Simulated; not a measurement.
# CHGeP (triplet): one geometry, many settings at a displaced geometry (v1)

Aim: run CHGeP (triplet) at one geometry under a spread of methods and options, and see what each costs and gives.

Computed with an electronic-structure code, Gaussian basis. Level: the settings change from run to run.

27 further runs of the same task are left out: 10 that didn't finish, 17 set aside as unsound or not needed.

## Step 1: What is computed

The geometry is a PBE0/def2-TZVP stationary point (not a proven minimum) with its atoms shifted at random (size 0.040 Å). No spin-orbit coupling is included. The filled d shell of Ge may be among the frozen orbitals whatever the setting's name suggests; the logs give the count.

4 atoms, charge 0, spin multiplicity 3.

Atoms are counted from 1 here; the program's logs count them from 0.

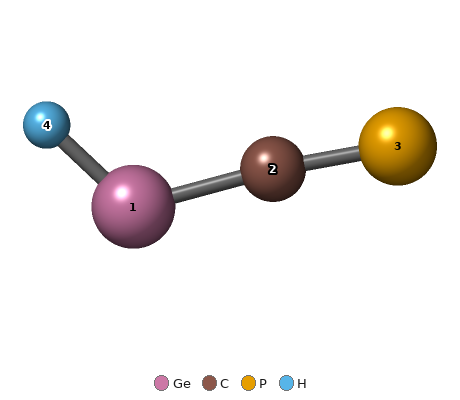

The structure; germanium pink, carbon brown, phosphorus amber, hydrogen blue; atoms are numbered from 1 in the order of the file.

## Step 2: BCCD on UHF/STO-3G

in.yaml

```yaml
crystal:
  periodic: [false, false, false]
  atoms:
    - {symbol: Ge, position_ang: [0.002331, -0.364325, 1.099941]}
    - {symbol: C, position_ang: [0.001549, -0.241440, -0.732195]}
    - {symbol: P, position_ang: [0.049455, -0.263415, -2.341832]}
    - {symbol: H, position_ang: [-0.053336, 0.869180, 1.974086]}
basis:
  gaussian: {orbitals: STO-3G}
magnetization: {spin_polarized: true, initial_magnetization: 2}
correlation: {method: bccd, electrons: valence}
output: {forces: true}
```

Run with:

```bash
> dft run in.yaml --threads 1 --pin off --events-out ev --progress --plain --max-ram 2393MiB
```

Standard output, shortened:

```text
Functional definition: HF
  name "HF"
  cite "Fock, Z. Phys. 61, 126 (1930) doi:10.1007/BF01340294"
  parent pbe
[...]
350 factors; integrals over basis functions are off by at most 2.1e-5 eV
[...]
mean field -66029.82559929 eV, -2426.5513341505 hartree, gradient 1.1e-6 eV, S^2 2.987304; 3 other end points of the search recorded, 0 dependent functions left out
determinant -66029.82559929 eV, -2426.5513341505 hartree, with singles and doubles -66033.76272344 eV, -2426.6960207946 hartree
determinant -66028.56996877 eV, -2426.5051905800 hartree, with singles and doubles -66033.68656230 eV, -2426.6932219240 hartree
determinant -66026.83469297 eV, -2426.4414203708 hartree, with singles and doubles -66030.71208097 eV, -2426.5839117514 hartree
determinant -66029.82559929 eV, -2426.5513341505 hartree, with singles and doubles -66033.81789545 eV, -2426.6980483283 hartree
determinant -66028.56996877 eV, -2426.5051905800 hartree, with singles and doubles -66033.72562095 eV, -2426.6946573029 hartree
15 core orbitals not correlated: weight in the atoms' cores, before any rotation towards them, 1.000 or more for the frozen orbitals, at most 0.000 for the correlated occupied ones
reference -66029.82559929 eV, -2426.5513341505 hartree; 13, 11 occupied and 5, 7 virtual orbitals, 350 factors
second order -2.28781351 eV of doubles, -0.00000000 eV of singles
cycle   1  -4.06643972 eV  change   -7.4e-2 eV  update   8.8e-2
[...]
cycle  19  -3.95065049 eV  change    7.1e-7 eV  update   2.3e-6
WARN: the results are in doubt because among natural orbitals full CI differs from the method by -0.096 eV
[...]
Total energy: -66033.77624977 eV, -2426.6965178781 hartree
Atom 0 at     0.002331    -0.364325     1.099941 Å, force    -0.069744     1.198330    -1.446430 eV/Å
Atom 1 at     0.001549    -0.241440    -0.732195 Å, force     0.130895    -0.172139    -0.367322 eV/Å
Atom 2 at     0.049455    -0.263415    -2.341832 Å, force    -0.106462     0.038670     2.596413 eV/Å
Atom 3 at    -0.053336     0.869180     1.974086 Å, force     0.045312    -1.064861    -0.782660 eV/Å
Dipole moment:     0.005589    -0.095082     0.134773 e Å
In doubt: among natural orbitals full CI differs from the method by -0.096 eV
```

Run time: 8.5 s. Hardware: 1 thread of Arm Neoverse N1, shared host.

From the report: ⟨S²⟩ of the determinant 2.987 (pure triplet: 2.00); correlation -3.9507 eV; largest double amplitude 0.14. The determinant is far from a pure spin state, so its energy mixes those of several spin states (harmless only where they are near-degenerate, as at dissociation). Mind the lines of doubt at the end of the log.

## Step 3: MRCISD+Q(relaxed)(10,8)/STO-3G

in.yaml, as its differences from that of step 2:

```diff
@@ -9,4 +9,3 @@
   gaussian: {orbitals: STO-3G}
-magnetization: {spin_polarized: true, initial_magnetization: 2}
-correlation: {method: bccd, electrons: valence}
-output: {forces: true}
+magnetization: {spin_polarized: false, initial_magnetization: 2}
+correlation: {method: fic_mrcisd_q_relaxed, electrons: valence, active_space: {window: {electrons: 10, orbitals: 8}}}
```

The command is unchanged.

Standard output, shortened:

```text
Functional definition: HF
  name "HF"
  cite "Fock, Z. Phys. 61, 126 (1930) doi:10.1007/BF01340294"
  parent pbe
[...]
350 factors; integrals over basis functions are off by at most 2.1e-5 eV
[...]
mean field -66028.21379959 eV, -2426.4921016042 hartree, gradient 5.2e-6 eV, S^2 2.000000; 4 other end points of the search recorded, 0 dependent functions left out
reference -66028.21379959 eV, -2426.4921016042 hartree; 28, 26 occupied and 5, 7 virtual orbitals, 350 factors
state -66031.48604870 eV, -2426.6123545408 hartree
contracted CI cycle   1: correlation 0.00000000 eV, 0.0000000000 hartree, residual 9.92e0 eV
contracted CI cycle   2: correlation -2.16753304 eV, -0.0796553698 hartree, residual 2.38e0 eV
contracted CI cycle   3: correlation -2.30162894 eV, -0.0845833033 hartree, residual 1.14e0 eV
contracted CI cycle   4: correlation -2.32901138 eV, -0.0855895897 hartree, residual 4.07e-1 eV
contracted CI cycle   5: correlation -2.33298280 eV, -0.0857355367 hartree, residual 1.61e-1 eV
contracted CI cycle   6: correlation -2.33374425 eV, -0.0857635195 hartree, residual 8.17e-2 eV
contracted CI cycle   7: correlation -2.33396284 eV, -0.0857715524 hartree, residual 4.82e-2 eV
contracted CI cycle   8: correlation -2.33402638 eV, -0.0857738872 hartree, residual 2.68e-2 eV
contracted CI cycle   9: correlation -2.33404641 eV, -0.0857746235 hartree, residual 1.41e-2 eV
contracted CI cycle  10: correlation -2.33405140 eV, -0.0857748070 hartree, residual 6.10e-3 eV
contracted CI cycle  11: correlation -2.33405231 eV, -0.0857748402 hartree, residual 2.68e-3 eV
contracted CI cycle  12: correlation -2.33405249 eV, -0.0857748468 hartree, residual 1.20e-3 eV
state -66031.48604870 eV, -2426.6123545408 hartree; corrected -66033.96688792 eV, -2426.7035237008 hartree
Total energy: -66033.96688792 eV, -2426.7035237008 hartree
```

Wall time 12 s (1 thread of Arm Neoverse N1, shared host).

From the report: 3,136 determinants; active occupations 2.00, 1.99, 1.87, 1.86, 1.00, 1.00, 0.14, 0.14.

## Step 4: CASSCF(4,5)/STO-3G

in.yaml, as its differences from that of step 3:

```diff
@@ -10,2 +10,2 @@
 magnetization: {spin_polarized: false, initial_magnetization: 2}
-correlation: {method: fic_mrcisd_q_relaxed, electrons: valence, active_space: {window: {electrons: 10, orbitals: 8}}}
+correlation: {active_space: {window: {electrons: 4, orbitals: 5}}}
```

The command is unchanged.

Standard output:

```text
Functional definition: HF
  name "HF"
  cite "Fock, Z. Phys. 61, 126 (1930) doi:10.1007/BF01340294"
  parent pbe
  exchange = exact_x
  correlation = 0
350 factors; integrals over basis functions are off by at most 2.1e-5 eV
mean field evaluation 1: about -66027.0454 eV, gradient 7.8e0 eV
mean field evaluation 2: about -66027.0671 eV, gradient 7.7e0 eV
mean field evaluation 4: about -66027.9605 eV, gradient 4.0e0 eV
mean field evaluation 8: about -66028.2144 eV, gradient 1.4e-3 eV
mean field evaluation 16: about -66027.0056 eV, gradient 6.1e0 eV
mean field evaluation 32: about -66028.2136 eV, gradient 9.0e-2 eV
mean field -66028.21379959 eV, -2426.4921016042 hartree, gradient 5.2e-6 eV, S^2 2.000000; 4 other end points of the search recorded, 0 dependent functions left out
reference -66028.21379959 eV, -2426.4921016042 hartree; 28, 26 occupied and 5, 7 virtual orbitals, 350 factors
state -66029.49678497 eV, -2426.5392504471 hartree
Total energy: -66029.49678497 eV, -2426.5392504471 hartree
```

It took 5.5 s on 1 thread of Arm Neoverse N1, shared host.

From the report: 100 determinants; active occupations 1.85, 1.00, 0.99, 0.15, 0.01.

## Step 5: MP2 on ROHF/cc-pVDZ

in.yaml, as its differences from that of step 4:

```diff
@@ -8,4 +8,5 @@
 basis:
-  gaussian: {orbitals: STO-3G}
+  gaussian: {orbitals: cc-pVDZ}
 magnetization: {spin_polarized: false, initial_magnetization: 2}
-correlation: {active_space: {window: {electrons: 4, orbitals: 5}}}
+correlation: {method: mp2, electrons: outside_noble_gas}
+scf: {lower_state_search: light}
```

The command is unchanged.

Standard output, shortened:

```text
Functional definition: HF
  name "HF"
  cite "Fock, Z. Phys. 61, 126 (1930) doi:10.1007/BF01340294"
  parent pbe
[...]
698 factors; integrals over basis functions are off by at most 1.1e-3 eV
[...]
mean field -66787.82043435 eV, -2454.4071305519 hartree, gradient 2.2e-6 eV, S^2 2.000000; 4 other end points of the search recorded, 0 dependent functions left out
unrestricted determinant -66788.55888903 eV, -2454.4342682608 hartree, S^2 2.7073
20 core orbitals not correlated: weight in the atoms' cores, before any rotation towards them, 0.999 or more for the frozen orbitals, at most 0.001 for the correlated occupied ones
reference -66787.82043435 eV, -2454.4071305519 hartree; 8, 6 occupied and 36, 38 virtual orbitals, 698 factors
second order -8.51457993 eV of doubles, -0.05330067 eV of singles
Total energy: -66796.38831495 eV, -2454.7219943563 hartree
```

Wall time 6 s (1 thread of Arm Neoverse N1, shared host).

## Step 6: BCCD on ROHF/cc-pVDZ

in.yaml, as its differences from that of step 5:

```diff
@@ -8,5 +8,4 @@
 basis:
-  gaussian: {orbitals: cc-pVDZ}
+  gaussian: {orbitals: cc-pVDZ, point_charges: [{charge: -1.00, position_ang: [4.480, 0.649, -0.577]}]}
 magnetization: {spin_polarized: false, initial_magnetization: 2}
-correlation: {method: mp2, electrons: outside_noble_gas}
-scf: {lower_state_search: light}
+correlation: {method: bccd, electrons: outside_noble_gas}
```

Launched as before.

Standard output, shortened:

```text
Functional definition: HF
  name "HF"
  cite "Fock, Z. Phys. 61, 126 (1930) doi:10.1007/BF01340294"
  parent pbe
[...]
698 factors; integrals over basis functions are off by at most 1.1e-3 eV
[...]
mean field -66787.80451790 eV, -2454.4065456331 hartree, gradient 2.6e-6 eV, S^2 2.000000; 8 other end points of the search recorded, 0 dependent functions left out
[...]
determinant -66787.80451790 eV, -2454.4065456331 hartree, with singles and doubles -66796.97670780 eV, -2454.7436173946 hartree
determinant -66786.20640357 eV, -2454.3478160145 hartree, with singles and doubles -66794.85220656 eV, -2454.6655434143 hartree
determinant -66785.90638116 eV, -2454.3367903943 hartree, with singles and doubles -66794.78438087 eV, -2454.6630508662 hartree
determinant -66784.75430898 eV, -2454.2944525226 hartree, with singles and doubles -66793.25706831 eV, -2454.6069231648 hartree
unrestricted determinant -66788.56574746 eV, -2454.4345203034 hartree, S^2 2.7316
20 core orbitals not correlated: weight in the atoms' cores, before any rotation towards them, 0.999 or more for the frozen orbitals, at most 0.001 for the correlated occupied ones
reference -66787.80451790 eV, -2454.4065456331 hartree; 8, 6 occupied and 36, 38 virtual orbitals, 698 factors
second order -8.53298587 eV of doubles, -0.05222500 eV of singles
cycle   1  -9.14893144 eV  change    2.3e-2 eV  update   1.8e-2
[...]
cycle  12  -9.16491874 eV  change    1.1e-5 eV  update   1.3e-5
Total energy: -66796.96943664 eV, -2454.7433501844 hartree
```

Run time: 30 s. Hardware: 1 thread of Arm Neoverse N1, shared host.

From the report: correlation -9.1649 eV; largest double amplitude 0.08.

## Step 7: CCSDT on ROHF/STO-3G

in.yaml, as its differences from that of step 6:

```diff
@@ -8,4 +8,6 @@
 basis:
-  gaussian: {orbitals: cc-pVDZ, point_charges: [{charge: -1.00, position_ang: [4.480, 0.649, -0.577]}]}
+  gaussian: {orbitals: STO-3G}
 magnetization: {spin_polarized: false, initial_magnetization: 2}
-correlation: {method: bccd, electrons: outside_noble_gas}
+correlation: {method: ccsdt, electrons: valence}
+accuracy: high
+output: {forces: true}
```

Same command.

Standard output, shortened:

```text
Functional definition: HF
  name "HF"
  cite "Fock, Z. Phys. 61, 126 (1930) doi:10.1007/BF01340294"
  parent pbe
[...]
505 factors; integrals over basis functions are off by at most 3.2e-9 eV
[...]
mean field -66028.21401805 eV, -2426.4921096322 hartree, gradient 4.0e-8 eV, S^2 2.000000; 6 other end points of the search recorded, 0 dependent functions left out
[...]
determinant -66028.21401805 eV, -2426.4921096322 hartree, with singles and doubles -66033.75731890 eV, -2426.6958221812 hartree
determinant -66026.28027601 eV, -2426.4210459233 hartree, with singles and doubles -66030.57786157 eV, -2426.5789792795 hartree
determinant -66025.83126885 eV, -2426.4045452143 hartree, with singles and doubles -66030.08352151 eV, -2426.5608126174 hartree
unrestricted determinant -66029.82581175 eV, -2426.5513419583 hartree, S^2 2.9873
15 core orbitals not correlated: weight in the atoms' cores, before any rotation towards them, 1.000 or more for the frozen orbitals, at most 0.000 for the correlated occupied ones
reference -66028.21401805 eV, -2426.4921096322 hartree; 13, 11 occupied and 5, 7 virtual orbitals, 505 factors
second order -5.37488303 eV of doubles, -0.04484210 eV of singles
cycle   1  -4.90121718 eV  change    5.2e-1 eV  update   1.2e-1
[...]
cycle  44  -5.65387069 eV  change  -1.7e-10 eV  update   2.5e-9
[...]
Total energy: -66033.86788873 eV, -2426.6998855477 hartree
Atom 0 at     0.002331    -0.364325     1.099941 Å, force    -0.068017     1.176836    -1.519228 eV/Å
Atom 1 at     0.001549    -0.241440    -0.732195 Å, force     0.125470    -0.172931    -0.180286 eV/Å
Atom 2 at     0.049455    -0.263415    -2.341832 Å, force    -0.101695     0.036084     2.463957 eV/Å
Atom 3 at    -0.053336     0.869180     1.974086 Å, force     0.044242    -1.039989    -0.764442 eV/Å
Dipole moment:     0.005719    -0.092662     0.123293 e Å
```

Run time: 45 s. Hardware: 1 thread of Arm Neoverse N1, shared host.

From the report: correlation -5.6539 eV; T1 0.028; largest double amplitude 0.15.

## Step 8: All runs side by side

 † marks a result that the program doubts.

```csv
level,correlated,functions,energy (eV),time
BCCD on UHF/STO-3G †,valence,33,-66033.7762,8.5 s
"MRCISD+Q(relaxed)(10,8)/STO-3G",valence,33,-66033.9669,12 s
"CASSCF(4,5)/STO-3G",,33,-66029.4968,5.5 s
MP2 on ROHF/cc-pVDZ,outside noble gas,64,-66796.3883,6 s
BCCD on ROHF/cc-pVDZ (beside a point charge),outside noble gas,64,-66796.9694,30 s
CCSDT on ROHF/STO-3G,valence,33,-66033.8679,45 s
```

## Step 9: What came out

| quantity | value |
| --- | --- |
| runs | 6 |
| quickest | CASSCF(4,5)/STO-3G, 5.5 s |
| slowest | CCSDT on ROHF/STO-3G, 45 s |

Total energies in different bases, with other cores or another treatment of relativity can't be set against each other. CCSDT on ROHF/STO-3G took 8 times as long as CASSCF(4,5)/STO-3G; the jobs differ in more than the method.
